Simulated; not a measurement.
Run report: C$_{2}$H$_{5}$ClGeO, molecular dynamics

The run: molecular dynamics of C$_{2}$H$_{5}$ClGeO. Method and program: RKS revPBE/6-31G*.

The geometry comes from this level: PBE0-D4/def2-TZVP. Figures and captions count atoms from 1; the log counts them from 0 in places.

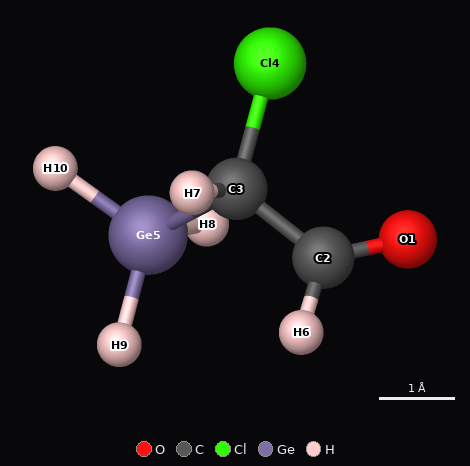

The structure as given in the input (ball-and-stick view, seen at a tilt; atoms are numbered from 1 in the order of the input). Sticks mark near contacts. Bond lengths as drawn: C–C 1.49 Å, C–Cl 1.76 Å, C–Ge 2.00 Å, C–H 1.09 to 1.11 Å, C–O 1.20 Å and Ge–H 1.53 to 1.54 Å.

The input
```yaml
crystal:
  periodic: [false, false, false]
  atoms:
    - {symbol: O, position_ang: [-1.554144, 0.878525, 1.711546]}
    - {symbol: C, position_ang: [-0.447402, 0.750155, 1.274992]}
    - {symbol: C, position_ang: [0.106851, -0.465453, 0.613266]}
    - {symbol: Cl, position_ang: [-0.890303, -1.905668, 0.825136]}
    - {symbol: Ge, position_ang: [0.326430, -0.115803, -1.341001]}
    - {symbol: H, position_ang: [0.288219, 1.585540, 1.302020]}
    - {symbol: H, position_ang: [1.105627, -0.663436, 1.011692]}
    - {symbol: H, position_ang: [-1.070501, 0.078626, -1.934669]}
    - {symbol: H, position_ang: [1.185995, 1.145443, -1.527844]}
    - {symbol: H, position_ang: [1.032231, -1.339130, -1.932039]}
basis:
  gaussian: {orbitals: "6-31G*"}
hamiltonian: {xc: {name: revPBE}}
md: {timestep: 2 fs, n_steps: 20, ensemble: nvt_langevin, temperature: 700, initial_velocities: maxwell_boltzmann, friction: 0.01, seed: 62}
```

Command:
```bash
dft run in.yaml --threads 4 --pin off --events-out ev --progress --plain --max-ram 10444MiB
```

Log
```
Functional definition: revPBE
  name "revPBE"
  cite "Zhang & Yang, Phys. Rev. Lett. 80, 890 (1998) doi:10.1103/PhysRevLett.80.890"
  cite "Perdew, Burke & Ernzerhof, Phys. Rev. Lett. 77, 3865 (1996) doi:10.1103/PhysRevLett.77.3865"
  parameter kappa = 1.245
  parameter beta = 0.06672455060314922
  exchange = pbe_x(kappa = kappa, mu = beta*pi^2/3)
  correlation = pbe_c(beta = beta)
1275 factors; their error is unknown
mean field evaluation 1: about -73221.4832 eV, gradient 5.1e1 eV
mean field evaluation 2: about -73195.9115 eV, gradient 1.2e2 eV
mean field evaluation 4: about -73226.3036 eV, gradient 1.3e1 eV
mean field evaluation 8: about -73226.6611 eV, gradient 2.7e-1 eV
mean field evaluation 16: about -73226.6010 eV, gradient 2.7e-4 eV
mean field -73226.60102280 eV, -2691.0279528151 hartree, gradient 2.6e-5 eV, S^2 0.000000; 0 other end points of the search recorded, 0 dependent functions left out
the calculation of the forces begins
reference -73226.60106684 eV, -2691.0279544336 hartree; 37, 37 occupied and 72, 72 virtual orbitals, 1275 factors
md step     0: t =     0.00 fs  T =   630.0 K  F+E_penalty+E_count = -73226.60102280 eV  E_kin = 0.814338 eV  (29 SCF iters)
these checks for a lower state are left out or cut short: starts, cluster_reference, orbital_swaps, neighbouring_geometries, increment
1275 factors; their error is unknown
mean field -73226.35397636 eV, -2691.0188740256 hartree, gradient 1.2e-5 eV, S^2 0.000000; 0 other end points of the search recorded, 0 dependent functions left out
[... from here on the field's lines of each further geometry are left out, up to the last ...]
md step     1: t =     2.00 fs  T =   521.6 K  F+E_penalty+E_count = -73226.35397636 eV  E_kin = 0.674172 eV  (32 SCF iters)
md step     2: t =     4.00 fs  T =   538.3 K  F+E_penalty+E_count = -73226.42000562 eV  E_kin = 0.695819 eV  (32 SCF iters)
md step     3: t =     6.00 fs  T =   385.3 K  F+E_penalty+E_count = -73226.15696021 eV  E_kin = 0.498093 eV  (32 SCF iters)
md step     4: t =     8.00 fs  T =   282.5 K  F+E_penalty+E_count = -73226.07665306 eV  E_kin = 0.365136 eV  (31 SCF iters)
md step     5: t =    10.00 fs  T =   399.3 K  F+E_penalty+E_count = -73226.19371709 eV  E_kin = 0.516162 eV  (32 SCF iters)
md step     6: t =    12.00 fs  T =   360.3 K  F+E_penalty+E_count = -73226.06104595 eV  E_kin = 0.465700 eV  (32 SCF iters)
md step     7: t =    14.00 fs  T =   479.0 K  F+E_penalty+E_count = -73226.28830223 eV  E_kin = 0.619109 eV  (32 SCF iters)
md step     8: t =    16.00 fs  T =   483.4 K  F+E_penalty+E_count = -73226.21621843 eV  E_kin = 0.624901 eV  (32 SCF iters)
md step     9: t =    18.00 fs  T =   398.4 K  F+E_penalty+E_count = -73226.12359676 eV  E_kin = 0.515012 eV  (31 SCF iters)
md step    10: t =    20.00 fs  T =   511.7 K  F+E_penalty+E_count = -73226.23525960 eV  E_kin = 0.661385 eV  (31 SCF iters)
md step    11: t =    22.00 fs  T =   458.9 K  F+E_penalty+E_count = -73226.11814726 eV  E_kin = 0.593120 eV  (31 SCF iters)
md step    12: t =    24.00 fs  T =   625.3 K  F+E_penalty+E_count = -73226.38910790 eV  E_kin = 0.808199 eV  (32 SCF iters)
md step    13: t =    26.00 fs  T =   620.4 K  F+E_penalty+E_count = -73226.38221090 eV  E_kin = 0.801910 eV  (31 SCF iters)
md step    14: t =    28.00 fs  T =   465.1 K  F+E_penalty+E_count = -73226.11015878 eV  E_kin = 0.601208 eV  (31 SCF iters)
md step    15: t =    30.00 fs  T =   460.9 K  F+E_penalty+E_count = -73226.14567298 eV  E_kin = 0.595770 eV  (32 SCF iters)
md step    16: t =    32.00 fs  T =   426.0 K  F+E_penalty+E_count = -73226.18481232 eV  E_kin = 0.550603 eV  (32 SCF iters)
md step    17: t =    34.00 fs  T =   346.4 K  F+E_penalty+E_count = -73225.93968341 eV  E_kin = 0.447800 eV  (32 SCF iters)
md step    18: t =    36.00 fs  T =   536.1 K  F+E_penalty+E_count = -73226.25417567 eV  E_kin = 0.692935 eV  (30 SCF iters)
md step    19: t =    38.00 fs  T =   387.1 K  F+E_penalty+E_count = -73226.00791346 eV  E_kin = 0.500333 eV  (31 SCF iters)
the calculation of the forces begins
reference -73226.11980750 eV, -2691.0102684789 hartree; 37, 37 occupied and 72, 72 virtual orbitals, 1275 factors
1275 factors; their error is unknown
mean field evaluation 192: about -73226.1196 eV, gradient 3.0e-1 eV
mean field -73226.11976236 eV, -2691.0102668201 hartree, gradient 2.6e-5 eV, S^2 0.000000; 1 other end points of the search recorded, 0 dependent functions left out
the calculation of the forces begins
reference -73226.11980750 eV, -2691.0102684789 hartree; 37, 37 occupied and 72, 72 virtual orbitals, 1275 factors
md step    20: t =    40.00 fs  T =   501.2 K  F+E_penalty+E_count = -73226.11976236 eV  E_kin = 0.647866 eV  (30 SCF iters)
```

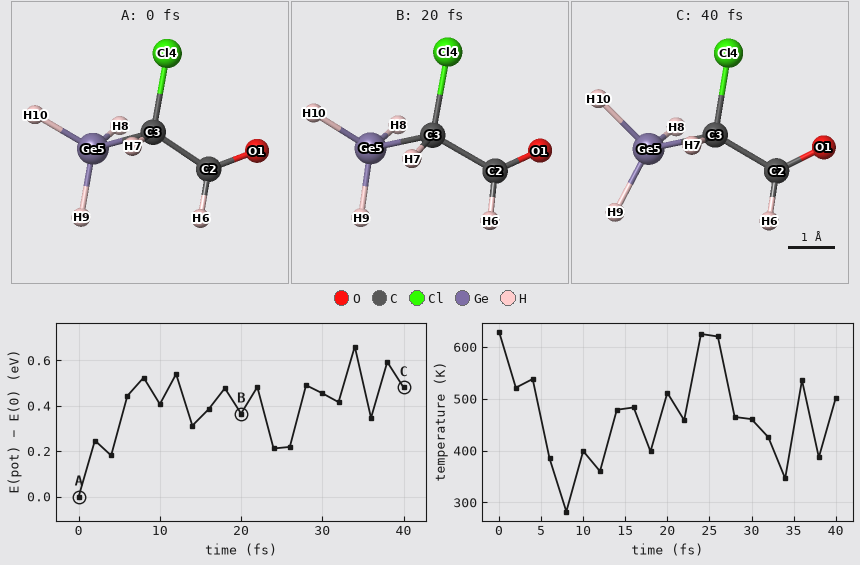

Frames of the molecular dynamics (ball-and-stick, seen at a tilt) above the curves, on which the letters mark them. The trajectory kept here has 21 frames over 40 fs. The temperature starts at 630 K, ranges from 282 to 630 K and averages 485 K over the second half. The potential energy ends 0.481 eV above its first value. After an unweighted best fit of the last frame on the first, the root-mean-square displacement is 0.23 Å, and H9 has moved furthest (0.49 Å).

```
Total energy: -73226.11980750 eV, -2691.0102684789 hartree
Atom 0 at    -1.488899     0.845693     1.966467 Å, force    -2.323175     0.412818     1.237893 eV/Å
Atom 1 at    -0.473187     0.883269     1.359207 Å, force     3.289723    -1.233791    -1.535492 eV/Å
Atom 2 at     0.122598    -0.350225     0.571256 Å, force     2.208089    -0.548273     0.994859 eV/Å
Atom 3 at    -0.815824    -1.882632     0.922259 Å, force    -0.020882     0.368711    -0.242804 eV/Å
Atom 4 at     0.260658    -0.165592    -1.492392 Å, force     0.262674    -1.312614     0.037601 eV/Å
Atom 5 at     0.267945     1.744645     1.351217 Å, force    -0.417348     0.025434    -0.082132 eV/Å
Atom 6 at     1.253888    -0.651668     0.985803 Å, force    -2.513988     1.217266    -0.964586 eV/Å
Atom 7 at    -1.195948     0.008745    -1.997304 Å, force     0.036312     0.192965    -0.046313 eV/Å
Atom 8 at     1.287741     0.851384    -2.139229 Å, force    -0.314962    -0.087383     0.413159 eV/Å
Atom 9 at     0.727026    -1.668676    -1.907142 Å, force    -0.206442     0.964866     0.187815 eV/Å
Dipole moment:     0.541818     0.300294    -0.298899 e Å
```

Trajectory as extended XYZ (Å, eV, eV/Å), 10 of the 21 frames kept, from step=0 to step=20
```
10
Properties=species:S:1:pos:R:3:forces:R:3 step=0 time_fs=0.0 energy=-73226.60102 temperature=630.0
O    -1.5541    0.8785    1.7115   -2.0025   0.2862   0.8125
C    -0.4474    0.7502    1.2750    1.2992   0.0919  -0.4471
C     0.1069   -0.4655    0.6133    0.3160   0.0077  -0.1116
Cl   -0.8903   -1.9057    0.8251   -0.4542  -0.7366   0.1158
Ge    0.3264   -0.1158   -1.3410    0.0493   0.0640  -0.1308
H     0.2882    1.5855    1.3020    0.3501   0.3094  -0.0038
H     1.1056   -0.6634    1.0117    0.3923  -0.0717   0.0993
H    -1.0705    0.0786   -1.9347   -0.2584   0.0386  -0.1304
H     1.1860    1.1454   -1.5278    0.1685   0.2447  -0.0656
H     1.0322   -1.3391   -1.9320    0.1397  -0.2343  -0.1383
10
Properties=species:S:1:pos:R:3:forces:R:3 step=2 time_fs=4.0 energy=-73226.42001 temperature=538.3
O    -1.5617    0.8935    1.7443   -1.1236  -0.3010  -0.0402
C    -0.4496    0.7578    1.2944    2.0921   0.7264   0.7009
C     0.1578   -0.4571    0.6034   -0.6302  -0.3490   0.2270
Cl   -0.8752   -1.9044    0.8293   -0.6538  -0.6421  -0.0068
Ge    0.3136   -0.1194   -1.3574   -0.4743  -0.0022  -0.0221
H     0.2978    1.6200    1.4566   -0.1738  -0.5667  -0.4958
H     1.1320   -0.8458    0.9514    0.1661   0.9562   0.1565
H    -1.1403    0.1447   -1.9370    0.6282  -0.2618   0.1095
H     1.1787    1.1314   -1.4369    0.3110   0.4954  -0.2753
H     1.1174   -1.3559   -1.8126   -0.1418  -0.0554  -0.3536
10
Properties=species:S:1:pos:R:3:forces:R:3 step=4 time_fs=8.0 energy=-73226.07665 temperature=282.5
O    -1.5844    0.8976    1.7795    2.1563  -0.6300  -1.3545
C    -0.4237    0.7713    1.3176   -0.9030   0.2985   1.6989
C     0.1872   -0.4392    0.5879    0.7150  -1.2768   1.1441
Cl   -0.8692   -1.9081    0.8316   -0.2438  -0.1722  -0.0690
Ge    0.3021   -0.1216   -1.3742    0.5919   0.7587   0.1266
H     0.3101    1.6077    1.5178   -0.0460  -0.2305  -0.4462
H     1.2650   -0.8907    0.9010   -2.0449   1.8043  -0.3115
H    -1.1640    0.1611   -1.9191    0.6886  -0.3141   0.0107
H     1.2138    1.2182   -1.3770   -0.4496  -0.6698  -0.3825
H     1.1641   -1.3965   -1.7382   -0.4646   0.4318  -0.4167
10
Properties=species:S:1:pos:R:3:forces:R:3 step=7 time_fs=14.0 energy=-73226.28830 temperature=479.0
O    -1.5795    0.8930    1.8195    3.1299  -0.3109  -1.2202
C    -0.3971    0.7973    1.3813   -2.1427  -0.7216   0.4124
C     0.2119   -0.4363    0.5825   -2.1918   1.0153   0.8539
Cl   -0.8681   -1.9214    0.8469    0.7699   0.4042  -0.0208
Ge    0.2885   -0.1227   -1.3962    0.7201   0.7051   0.9745
H     0.3411    1.6356    1.5206   -0.1165  -0.1376  -0.0966
H     1.2538   -0.5866    0.8551    0.3555  -0.4364   0.4956
H    -1.1052    0.1199   -1.9093   -0.5710  -0.1148  -0.4375
H     1.1309    1.1998   -1.4276   -0.0075  -0.1587  -0.3559
H     1.1142   -1.3539   -1.7510    0.0540  -0.2446  -0.6054
10
Properties=species:S:1:pos:R:3:forces:R:3 step=9 time_fs=18.0 energy=-73226.12360 temperature=398.4
O    -1.5332    0.8889    1.8262   -1.9671   0.1263   0.9183
C    -0.4166    0.8099    1.4251    2.4845  -0.7277  -1.9128
C     0.1868   -0.4187    0.5863    1.2819   1.0185   1.5537
Cl   -0.8657   -1.9278    0.8588    0.9950   0.5892   0.0239
Ge    0.2824   -0.1265   -1.4105   -0.6995   0.0619   0.6536
H     0.3320    1.6687    1.5241   -0.1673  -0.4260  -0.0275
H     1.3770   -0.4417    0.9277   -2.7300  -0.7190  -0.5397
H    -1.1711    0.0871   -1.9660    0.3780  -0.2300   0.0127
H     1.0773    1.1637   -1.5458    0.3954   0.4540  -0.2776
H     1.0648   -1.3722   -1.8373    0.0290  -0.1472  -0.4048
10
Properties=species:S:1:pos:R:3:forces:R:3 step=11 time_fs=22.0 energy=-73226.11815 temperature=458.9
O    -1.5062    0.8794    1.8414   -4.2878   0.3191   1.9872
C    -0.4137    0.8163    1.4338    3.1906  -1.1345  -2.9163
C     0.1668   -0.3845    0.5983   -4.1737   0.7627  -0.7122
Cl   -0.8558   -1.9264    0.8730    0.9508   0.7954  -0.0295
Ge    0.2776   -0.1315   -1.4226   -0.4945  -0.0797  -0.1334
H     0.2884    1.6677    1.5056    0.6803   0.3389   0.1032
H     1.1258   -0.4100    0.9178    3.7597  -1.2090   1.2593
H    -1.2137    0.0480   -1.9930    0.7685  -0.1750   0.2511
H     1.0926    1.1880   -1.7213   -0.0609  -0.3279   0.0148
H     1.0009   -1.4571   -1.9642   -0.3330   0.7099   0.1758
10
Properties=species:S:1:pos:R:3:forces:R:3 step=13 time_fs=26.0 energy=-73226.38221 temperature=620.4
O    -1.5189    0.8662    1.8716    0.8892   0.2086  -0.0521
C    -0.3823    0.8139    1.3953   -1.5885   0.8884   0.1756
C     0.1177   -0.3396    0.6024    2.3755  -1.6601   0.4314
Cl   -0.8441   -1.9199    0.8859    0.4158   0.8852  -0.1646
Ge    0.2711   -0.1380   -1.4355    0.0557   0.4683  -0.4616
H     0.3283    1.7113    1.4771   -0.1948  -0.6786  -0.1008
H     1.2097   -0.5589    1.0007   -1.6582   0.2367  -0.7801
H    -1.1876    0.0140   -1.9815    0.1723   0.0412   0.1327
H     1.1367    1.1592   -1.9101   -0.4360  -0.7655   0.4496
H     0.8715   -1.4563   -2.0694   -0.0309   0.3758   0.3698
10
Properties=species:S:1:pos:R:3:forces:R:3 step=16 time_fs=32.0 energy=-73226.18481 temperature=426.0
O    -1.5124    0.8418    1.9181    1.6299   0.7041  -0.6309
C    -0.3940    0.8397    1.3649   -2.4968  -0.4087   1.1900
C     0.0938   -0.3163    0.6076   -0.5908  -1.6104  -1.5594
Cl   -0.8240   -1.9032    0.9060   -0.3272   0.5345  -0.2316
Ge    0.2651   -0.1499   -1.4612   -0.7824  -0.1766   0.6330
H     0.3488    1.6558    1.4396    0.0966   0.5352   0.0329
H     1.0217   -0.6743    0.9527    2.0476   0.1783   0.4912
H    -1.1551   -0.0348   -1.9895   -0.5884   0.3107  -0.0401
H     1.1232    0.9331   -2.0691    0.5020   0.7504   0.0684
H     0.7068   -1.4483   -2.0830    0.5094  -0.8175   0.0464
10
Properties=species:S:1:pos:R:3:forces:R:3 step=18 time_fs=36.0 energy=-73226.25418 temperature=536.1
O    -1.4991    0.8386    1.9395   -1.0679   0.8822   0.6871
C    -0.4438    0.8694    1.3677    1.7959  -1.2203  -0.7798
C     0.0993   -0.3261    0.5899    1.0543  -1.4551  -0.1089
Cl   -0.8157   -1.8934    0.9162   -0.3952   0.3475  -0.2645
Ge    0.2615   -0.1574   -1.4768   -0.5231  -1.5298  -0.0270
H     0.3668    1.6678    1.3815   -0.6833   0.3007   0.1639
H     1.0962   -0.7020    0.9806   -0.4005   1.1989  -0.3808
H    -1.1975   -0.0368   -1.9986    0.0142   0.2612   0.0635
H     1.1881    0.8778   -2.1186    0.2518   0.4650   0.1512
H     0.7116   -1.6037   -2.0402   -0.0462   0.7496   0.4953
10
Properties=species:S:1:pos:R:3:forces:R:3 step=20 time_fs=40.0 energy=-73226.11976 temperature=501.2
O    -1.4889    0.8457    1.9665   -2.3232   0.4128   1.2379
C    -0.4732    0.8833    1.3592    3.2897  -1.2338  -1.5355
C     0.1226   -0.3502    0.5713    2.2081  -0.5483   0.9949
Cl   -0.8158   -1.8826    0.9223   -0.0209   0.3687  -0.2428
Ge    0.2607   -0.1656   -1.4924    0.2627  -1.3126   0.0376
H     0.2679    1.7446    1.3512   -0.4173   0.0254  -0.0821
H     1.2539   -0.6517    0.9858   -2.5140   1.2173  -0.9646
H    -1.1959    0.0087   -1.9973    0.0363   0.1930  -0.0463
H     1.2877    0.8514   -2.1392   -0.3150  -0.0874   0.4132
H     0.7270   -1.6687   -1.9071   -0.2064   0.9649   0.1878
```

Results in brief

```tsv
quantity	value
outcome	finished
mean temperature over the second half	485 K
trajectory	20 steps, 40 fs
ensemble	nvt_langevin
temperature in the input	700 K
time step	2 fs
potential energy (last step)	−73226.1198 eV
SCF solution under orbital rotations (last step)	stable
largest force (length of the vector) (last step)	3.834 eV/Å
dipole moment (last step)	3.30 D
hardware	4 threads of Arm Neoverse V2, 23 GiB of memory available, shared host
wall time	30 s (CPU time 1.9 min)
peak memory	0.16 GiB
```

Notes

So short a trajectory is not equilibrated. The logged temperature at the start can lie below the typed one, since it is counted over all degrees of freedom. The mean temperature stays far from the 700 K of the thermostat over the second half: the run isn't equilibrated.
